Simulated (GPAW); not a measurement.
# Electron bands of CdS

Hawleyite (CdS) in the cubic space group F4̄3m, a = 5.833 Å. These bands were calculated in GPAW with the LDA functional (a plane-wave cutoff of 450 eV). Dots are the computed points. Zero is the top of the valence band.

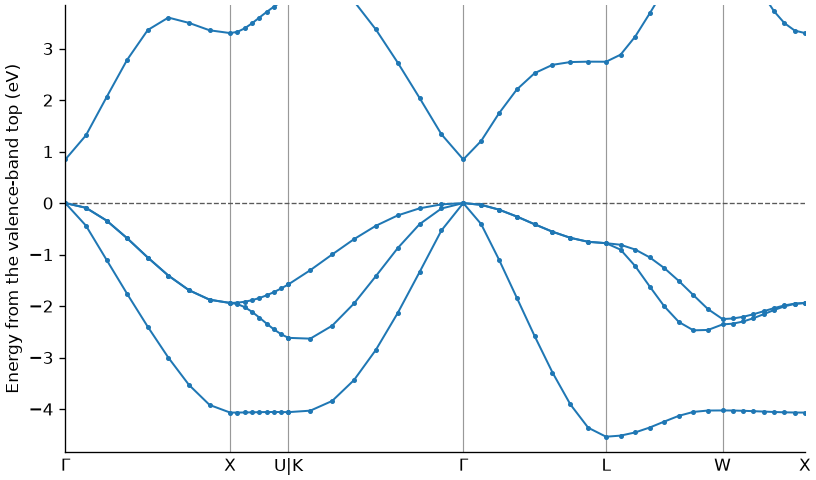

## Questions

1. Where on the path does the valence band peak?
2. Where is the bottom of the conduction band?
3. Is the gap on this path direct, and how large is it?

## Answers

1. At Γ.
2. At Γ.
3. Direct, 0.85 eV.

Gaps from LDA tend to fall short of measured ones, often by a third or more. The run leaves out spin–orbit coupling, which splits some of these bands by up to a few tenths of an eV.

Wall times in the study that this comes from, which may hold more runs than are used here (GPAW, LDA, CdS, 2 atoms, cutoff 450 eV), all on 4 MPI ranks of Intel Xeon 6975P-C (Granite Rapids), shared host:

| run | k-mesh | wall time |
| --- | --- | --- |
| SCF | 8×8×8 | 3.7 s |
| bands | – | 4.5 s |

Each time is that of one step. Some steps read the files of earlier runs, which need not all be listed here.
